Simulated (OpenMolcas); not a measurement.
Run report: V³⁺, multiconfigurational calculation

- system: V³⁺, among 6 point charges of −1.1 e at 1.95 Å, tetragonal octahedron (D4h), axial distortion 0.91, whose field is part of the energies.
- method: state-averaged SS-CASPT2, IPEA shift 0.25, imaginary shift 0.1 hartree, closed shells 3s 3p correlated, active space 2 electrons in the shell 3d, basis ANO-RCC-VDZP, DKH2 scalar Hamiltonian, spin-orbit coupling by RASSI with atomic mean-field integrals (OpenMolcas)

### Input
```
&GATEWAY
Coord
1

V 0.0 0.0 0.0
Basis=ANO-RCC-VDZP
Group=XYZ
NoMove
AngMom=0.0 0.0 0.0
AMFI
XField
3 Angstrom 0
1.950000 0.000000 0.000000 -1.100000
0.000000 1.950000 0.000000 -1.100000
0.000000 0.000000 1.774500 -1.100000
&SEWARD
&RASSCF
FileOrb=start.orb
Symmetry=1
Spin=3
nActEl=2 0 0
Inactive=3 6
Ras2=5 0
CIRoot=10 10 1
SDav=10
CIMx=300
Iter=120 100
PrWF=0.3
OrbListing=Nothing
MaxOrb=0
>>> COPY $Project.JobIph JOB001
&RASSCF
FileOrb=start.orb
Symmetry=1
Spin=1
nActEl=2 0 0
Inactive=3 6
Ras2=5 0
CIRoot=15 15 1
SDav=15
CIMx=300
Iter=120 100
PrWF=0.3
OrbListing=Nothing
MaxOrb=0
>>> COPY $Project.JobIph JOB002
&RASSI
NrOfJobIphs=2 10 15
1 2 3 4 5 6 7 8 9 10
1 2 3 4 5 6 7 8 9 10 11 12 13 14 15
IphNames
JOB001
JOB002
EJob
SpinOrbit
DIPRint=1.0
SOCoupling=1000.0
Subsets=2
Property=9
'ANGMOM' 1 'ANGMOM' 2 'ANGMOM' 3 'MLTPL  1' 1 'MLTPL  1' 2 'MLTPL  1' 3
'AMFI' 1 'AMFI' 2 'AMFI' 3
SOProperty=3
'ANGMOM' 1 'ANGMOM' 2 'ANGMOM' 3
>>> COPY JOB001 $Project.JobIph
&CASPT2
Multistate=10 1 2 3 4 5 6 7 8 9 10
NoMult
Frozen=2 3
IPEA=0.25
Imaginary=0.1
MaxIter=60
WThr=0.0 0.3 0.05
PrWF=0.5
NoMix
>>> COPY JOB002 $Project.JobIph
&CASPT2
Multistate=15 1 2 3 4 5 6 7 8 9 10 11 12 13 14 15
NoMult
Frozen=2 3
IPEA=0.25
Imaginary=0.1
MaxIter=60
WThr=0.0 0.3 0.05
PrWF=0.5
NoMix
```

The file start.orb holds starting orbitals from an earlier step. A driver script formed the levels outside the program, from RASSI's spin-orbit matrix and the CASPT2 energies (for multi-state variants, the effective Hamiltonian), averaged over the components of each term or state. The log and the time are those of the CASPT2 step.

Command:
```bash
OMP_NUM_THREADS=1 MOLCAS_MEM=1689 MOLCAS_PROJECT=a pymolcas a.inp > a.log  # once for each step of the input, in one work folder
```

### Log (extracts)
```
--- CASPT2 ---
Orbital specifications:
      -----------------------

      Symmetry species                           1   2
                                                ag  au
      Frozen orbitals                            2   3
      Inactive orbitals                          1   3
      Active orbitals                            5   0
      Secondary orbitals                         7  13
      Deleted orbitals                           0   0
      Number of basis functions                 15  19
Type of calculation                        SS-CASPT2
      Fock operator                              state-specific
      IPEA shift                                 0.25
      Real shift                                 0.00
      Imaginary shift                            0.10
      The input orbitals will be transformed to quasi-canonical
Reference energy:        -951.9449953165
      E2 (Non-variational):      -0.2103126733
      Shift correction:          -0.0000826163
      E2 (Variational):          -0.2103952895
      Total energy:            -952.1553906060
      Residual norm:              0.0000003170
      Reference weight:           0.96222
      Contributions to the CASPT2 correlation energy
      Active & Virtual Only:         -0.0037517028
      One Inactive Excited:          -0.0714508311
      Two Inactive Excited:          -0.1351101394
Reference energy:        -951.9449953165
      E2 (Non-variational):      -0.2103126691
      Shift correction:          -0.0000826162
      E2 (Variational):          -0.2103952853
      Total energy:            -952.1553906019
      Residual norm:              0.0000003170
      Reference weight:           0.96222
      Contributions to the CASPT2 correlation energy
      Active & Virtual Only:         -0.0037517024
      One Inactive Excited:          -0.0714508273
      Two Inactive Excited:          -0.1351101394
::    CASPT2 Root  1     Total energy:   -952.15539061
::    CASPT2 Root  2     Total energy:   -952.15539060
::    CASPT2 Root  3     Total energy:   -952.15221580
::    CASPT2 Root  4     Total energy:   -952.13979739
::    CASPT2 Root  5     Total energy:   -952.13979739
::    CASPT2 Root  6     Total energy:   -952.13288639
::    CASPT2 Root  7     Total energy:   -952.11529727
::    CASPT2 Root  8     Total energy:   -952.08731299
::    CASPT2 Root  9     Total energy:   -952.07229170
::    CASPT2 Root 10     Total energy:   -952.07229168
--- CASPT2 ---
Orbital specifications:
      -----------------------

      Symmetry species                           1   2
                                                ag  au
      Frozen orbitals                            2   3
      Inactive orbitals                          1   3
      Active orbitals                            5   0
      Secondary orbitals                         7  13
      Deleted orbitals                           0   0
      Number of basis functions                 15  19
Type of calculation                        SS-CASPT2
      Fock operator                              state-specific
      IPEA shift                                 0.25
      Real shift                                 0.00
      Imaginary shift                            0.10
      The input orbitals will be transformed to quasi-canonical
Reference energy:        -951.8793279011
      E2 (Non-variational):      -0.2225000277
      Shift correction:          -0.0001081313
      E2 (Variational):          -0.2226081590
      Total energy:            -952.1019360601
      Residual norm:              0.0000000380
      Reference weight:           0.95797
      Contributions to the CASPT2 correlation energy
      Active & Virtual Only:         -0.0086387614
      One Inactive Excited:          -0.0717757614
      Two Inactive Excited:          -0.1420855049
Reference energy:        -951.8793279010
      E2 (Non-variational):      -0.2225000320
      Shift correction:          -0.0001081314
      E2 (Variational):          -0.2226081633
      Total energy:            -952.1019360643
      Residual norm:              0.0000000380
      Reference weight:           0.95797
      Contributions to the CASPT2 correlation energy
      Active & Virtual Only:         -0.0086387625
      One Inactive Excited:          -0.0717757646
      Two Inactive Excited:          -0.1420855049
::    CASPT2 Root  1     Total energy:   -952.10193606
::    CASPT2 Root  2     Total energy:   -952.10193606
::    CASPT2 Root  3     Total energy:   -952.09740210
::    CASPT2 Root  4     Total energy:   -952.09655068
::    CASPT2 Root  5     Total energy:   -952.09056547
::    CASPT2 Root  6     Total energy:   -952.05917696
::    CASPT2 Root  7     Total energy:   -952.06341839
::    CASPT2 Root  8     Total energy:   -952.06341839
::    CASPT2 Root  9     Total energy:   -952.05506036
::    CASPT2 Root 10     Total energy:   -952.05720732
::    CASPT2 Root 11     Total energy:   -952.04028340
::    CASPT2 Root 12     Total energy:   -952.04028341
::    CASPT2 Root 13     Total energy:   -952.04103438
::    CASPT2 Root 14     Total energy:   -952.03349852
::    CASPT2 Root 15     Total energy:   -951.93550589
```

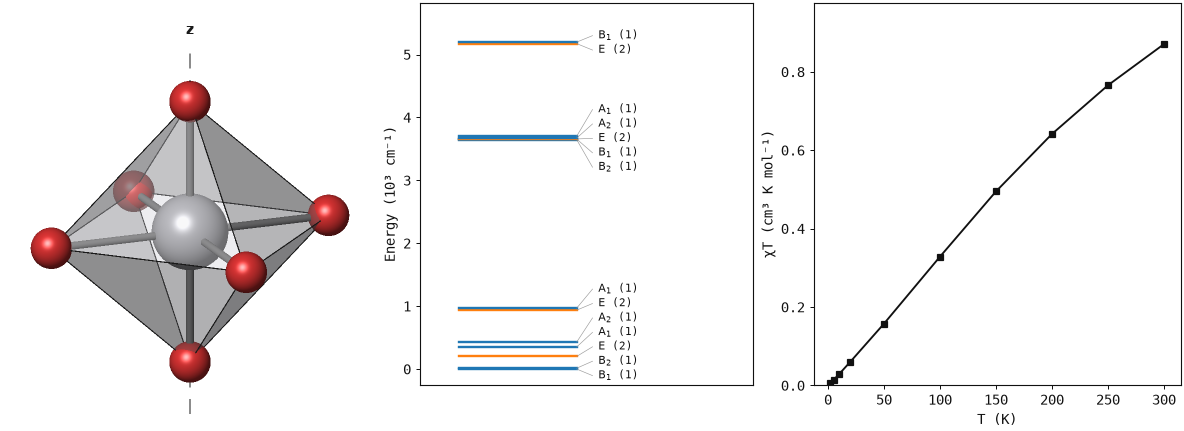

**Figure 1.** V³⁺ (3d²) among 6 point charges of −1.1 e at 1.95 Å, arranged as: tetragonal octahedron (D4h), axial distortion 0.91, with its levels and susceptibility. Labels give the representation in O, Td, D4 or D3 as the site allows (double group for half-integer spin) where it could be assigned and, in brackets, the degeneracy; spin-free states, where drawn, share the zero of the spin-orbit levels. Powder susceptibility by Van Vleck's formula. The ground level is B₁, non-degenerate, 100 % from states of spin multiplicity 3. The next level lies at 15 cm⁻¹ (B₂). χT is 0.00569 cm³ K mol⁻¹ at 2 K and 0.871 at 300 K, an effective moment of 2.64 μB.

### Results in brief

```
                                 quantity                                                                 value
                                  outcome                                                             converged
      energy of the lowest spin-free term                                                    −952.15539 hartree
    energy of the lowest spin-orbit level                                                    −952.15647 hartree
                CASPT2 correlation energy                                                       −0.2104 hartree
largest spread among components of a term                                                              0.0 cm⁻¹
                  lowest reference weight                                                                 0.949
                                 hardware  1 thread of Arm Neoverse V1, 24 GiB of memory available, shared host
                                wall time                                                                   2 s
```

### Notes

Caveats: point charges lack covalency, field too small at true ligand charges.
